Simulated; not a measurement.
# A series of single points on Al₂O₃

System: Al₂O₃ (P-6m2, 5 atoms in the cell).
Method: DFT LDA+D3(BJ), scalar-relativistic, plane waves, PAW, no spin polarisation.

The 8 runs differ only in the geometry, by a strain of the cell at fixed fractional positions. Against run 4, the strain is εzz = η. The structure derives from a Materials Project entry.

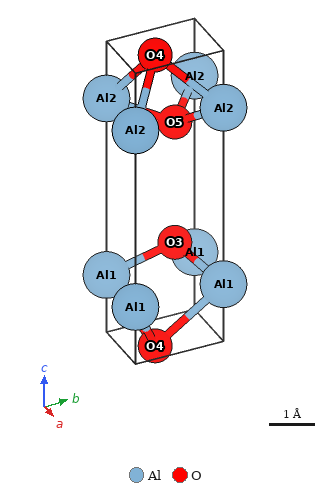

Figure 1. The structure of run 4 (ball-and-stick view of the cell of the calculation, seen slightly off an axis; atoms are numbered from 1 in the order of the input).

### Input of run 4
```yaml
crystal:
  lattice:
    - [2.737, 0.0, 0.0]
    - [-1.3685, 2.3703115302, 0.0]
    - [0.0, 0.0, 6.7833]
  atoms:
    - { symbol: Al, position: [0.0, 0.0, 0.1965910739] }
    - { symbol: Al, position: [0.0, 0.0, 0.8034089261] }
    - { symbol: O, position: [0.3333333333, 0.6666666667, 0.2931479054] }
    - { symbol: O, position: [0.6666666667, 0.3333333333, 0.0] }
    - { symbol: O, position: [0.3333333333, 0.6666666667, 0.7068520946] }
basis:
  ecutwfc: 520.0
kpoints:
  mp_grid: { grid: [9, 9, 4] }
hamiltonian:
  xc: lda
  dispersion: d3bj
scf:
  occupations: { method: gaussian, width: 0.05 }
output:
  forces: true
  stress: true
  eigenvalues: true
```

Command:
```bash
dft run input.yaml --threads 1 --pin off --max-ram 2048MiB --backend cpu --events-out ev --progress --plain --runs-dir out
```

Run 6 differs from it as follows:
```diff
-    - [0.0, 0.0, 6.7833]
+    - [0.0, 0.0, 7.0956]
```

### Results, with one run withheld

```tsv
run	strain parameter η (%)	free energy per atom, from the lowest run given (meV)	pressure (GPa)	gap on the mesh (eV)
1	−6.9052	120.15	39.36	5.35
2	−4.6040	69.75	32.81	5.50
3	−2.3012	33.83	26.98	5.61
4	0.0000	11.00	21.79	5.69
5	2.3019	0.00	17.16	5.73
6	4.6040	?	?	?
7	6.9052	9.17	9.34	5.71
8	9.2079	27.49	6.04	5.59
```

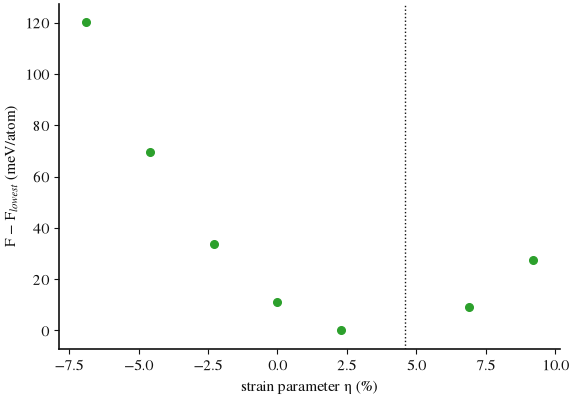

Figure 2. Free energy per atom of the runs given; the dotted line marks run 6.

Estimate the energy of run 6 from the others.

A cubic polynomial in the coordinate, fitted to the 7 runs given, misses them by at most 0.14 meV per atom. With x = η − 0.6578, it reads F = 6.6096 − 5.8229 x + 1.0974 x² − 0.015405 x³ (meV per atom). At run 6 it gives −0.23 meV per atom, and the run itself gives −0.28. The fit has its minimum at η = 3.4784 %. The gap on the mesh lies between 5.35 eV (run 1) and 5.74 eV (run 6); run 6 has 5.74 eV. These are gaps of this functional on this mesh, which can miss the band edges; they aren't the measured gap.

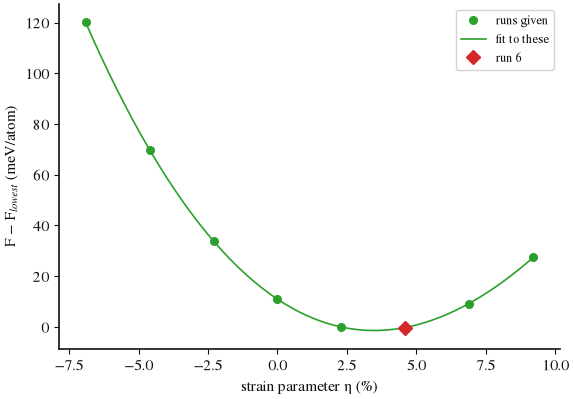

Figure 3. The fit and the withheld run.

### Output, shortened to warnings, some set-up lines, iterations and results (run 6)
```
Warning: the engine holds no damping parameters fitted to this dispersion correction and functional, so the run takes those fitted to pbe (hamiltonian.dispersion, under Limitations)
Basis set: ecut = 520 eV, 1215 PW (Γ)
Symmetry: 12 space group operations
k-points: 36 of 324 (time reversal used)
Initial density: superposition of atomic densities (neutral atoms: chi_scale 0, normalization atom), corrected by the library's trained network
[...]
SCF iter   1: F=—  HF=-2699.466286 eV  |F-HF|=—  |Δ(HF+E_count)|=         —  Δρ=1.54e-2  dr2=9.52e-2  ethr=1.77e-3  ⟨swp⟩=6.4  Hψ=3846  notcnv=0
SCF iter   2: F=—  HF=-2699.439575 eV  |F-HF|=—  |Δ(HF+E_count)|=   2.67e-2  Δρ=6.91e-3  dr2=1.04e-2  ethr=3.97e-4  ⟨swp⟩=2.8  Hψ=1420  notcnv=0  defer=36
SCF iter   3: F=—  HF=-2699.436025 eV  |F-HF|=—  |Δ(HF+E_count)|=   3.55e-3  Δρ=1.94e-3  dr2=7.32e-4  ethr=4.31e-5  ⟨swp⟩=2.0  Hψ=1065  notcnv=0
SCF iter   4: F=—  HF=-2699.435808 eV  |F-HF|=—  |Δ(HF+E_count)|=   2.18e-4  Δρ=1.00e-3  dr2=3.54e-4  ethr=3.05e-6  ⟨swp⟩=2.2  Hψ=968  notcnv=0
SCF iter   5: F=—  HF=-2699.435711 eV  |F-HF|=—  |Δ(HF+E_count)|=   9.68e-5  Δρ=1.55e-4  dr2=8.56e-6  ethr=1.48e-6  ⟨swp⟩=2.5  Hψ=934  notcnv=0
SCF iter   6: F=—  HF=-2699.435708 eV  |F-HF|=—  |Δ(HF+E_count)|=   3.12e-6  Δρ=4.51e-5  dr2=3.55e-7  ethr=3.57e-8  ⟨swp⟩=2.4  Hψ=972  notcnv=0
SCF iter   7: F=-2699.435708 eV  HF=-2699.435708 eV  |F-HF|=1.93e-8  |Δ(HF+E_count)|=   2.86e-8  Δρ=1.15e-5  dr2=2.81e-8  ethr=4.17e-10  ⟨swp⟩=6.1  Hψ=2925  notcnv=0
SCF 1 converged in 7 iterations: F = -2699.435708 eV  dr2 = 2.81e-8
SCF converged after 7 iterations
Free energy (F): -2699.435708 eV
Harris-Foulkes:  -2699.435708 eV  (|F-HF|=1.93e-8)
Internal energy: -2699.435708 eV  (E = F + TS)
E sigma→0 (E₀):  -2699.435708 eV
Fermi energy:    8.868605 eV
--- Per-component energies (eV) ---
  E_band       = -11.672078
  E_kinetic    = 593.072306
  E_local      = -1243.508996  (includes V_loc(G=0)·N_el)
  E_nonlocal   = 172.603841
  E_hartree    = 467.912129
  E_xc         = -303.059039
  E_vxc        = -347.081718  (∫ρ·V_xc dr)
  E_paw        = -1331.917881  (= ΣΔE_a)
  E_vpaw       = -122.586552  (= ΣTr[D̂ρ^β])
  E_aug_tail   = 0.002320  (compensation charges beyond the density's cutoff)
  E_ewald      = -1053.844851
  E_disp       = -1.097735  (pairwise vdW)
  E_core_change = 0.402198  (= ΣΔE_core)
  E_smearing   = -0.000000  (= −TS)
  E_closure    = -0.000000  (closes the sum)
  Σ components = -2699.435708   (vs F -2699.435708, Δ=0.00e0)
--- Forces (eV/Å), atoms counted from 1 ---
  atom   1  Al     0.00000000     0.00000000    -1.05708902
  atom   2  Al     0.00000000     0.00000000     1.05708902
  atom   3  O      0.00000000    -0.00000000     0.54924811
  atom   4  O     -0.00000000     0.00000000     0.00000000
  atom   5  O     -0.00000000    -0.00000000    -0.54924811
  max |Σ_I F_I| component: 2.59e-16 eV/Å
--- Stress (GPa, compression-positive) ---
       21.413149       0.000000       0.000000
        0.000000      21.413149       0.000000
        0.000000       0.000000      -3.750566
  P = ⅓ Tr σ = 13.0252 GPa (130.252 kbar)
```

Notes on the run: the dispersion correction has no parameters fitted for this combination and takes those fitted for PBE.

Cost: 8 timed runs behind this (LDA+D3(BJ) single point; inputs of 5 atoms) needed 3.4 to 4.9 s of wall time each (median 3.7 s), on one thread of Intel Xeon Platinum 8259CL (Skylake/Cascade Lake). The hosts were shared with other jobs. The program was a development build.
